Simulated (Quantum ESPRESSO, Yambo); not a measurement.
Two runs on AlAs (F-43m).

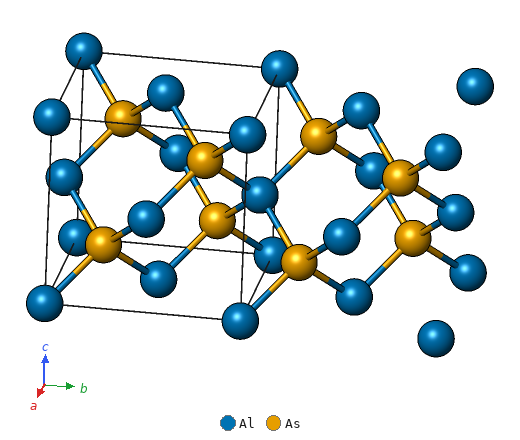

The structure (aluminium blue, arsenic orange). Bonds to atoms that aren't drawn are left out. 1×2×1 conventional cells are drawn. Some periodic images of atoms are drawn too.

Symmetry: F-43m, No. 216, cubic system. The conventional cell has a = 5.661 Å, b = 5.661 Å, c = 5.661 Å, α = 90.00°, β = 90.00°, γ = 90.00°. Nearest to Al lie 4 As at 2.45 Å. Nearest to As lie 4 Al at 2.45 Å. Farther neighbours are not listed.

```
Al As
1.0
     0.00000    2.83040    2.83040
     2.83040    0.00000    2.83040
     2.83040    2.83040    0.00000
Al As
1 1
Direct
  0.00000 0.00000 0.00000
  0.25000 0.25000 0.25000
```

The cell and positions come from the Crystallography Open Database and are kept as given unless a step says otherwise.

The first (Yambo, G0W0 on PBE, norm-conserving files, 4×4×4 mesh, 127 bands, screening to 142.9 eV, Godby-Needs plasmon pole) moved the gap on the mesh from 1.44 eV to 2.50 eV.

Question: What gap does the second give (Yambo, one-shot COHSEX on PBE, norm-conserving files, 4×4×4 mesh, 127 bands, screening to 142.9 eV, static)?

3.11 eV, that is +0.61 eV from the first. The static limit lacks the factor Z and usually overshoots.

In the one-shot COHSEX run levels were corrected at 2 k points alone, so a gap called «on the mesh» is the least over those, and an edge elsewhere would be missed.

The 4×4×4 mesh is coarse for this cell, which bears on the long-range parts of exchange and screening.

Wall times in the study that this comes from, which may hold more runs than are used here (PBE, AlAs, 2 atoms, cutoff 76 Ry), all on 4 MPI ranks of Arm Neoverse V1, shared host:

| program | run | k-mesh | bands | wall time |
| --- | --- | --- | --- | --- |
| Quantum ESPRESSO's pw.x | SCF | 6×6×6 | – | 6 s |
| Quantum ESPRESSO's pw.x | states at fixed density | 4×4×4 | 300 | 28 s |

Each time is that of one step. Some steps read the files of earlier runs, which need not all be listed here.

[Paths, hosts, dates, memory and timing lines, banners, echoed tables and standing remarks are left out of the program output.]

[Logs are printed without paths, hosts, clocks, repeated set-up lines and the standing remarks that a program may print on its own settings, such as how far it seeks lower states.]

[Runs of the session that timed out or met a known fault of the program may be left out.]

[Hosts, paths, dates, database ids (printed as entryN), source tags and the programs' standing remarks are cut or masked in the printed files.]

[This study's Quantum ESPRESSO runs used version 7.5.]
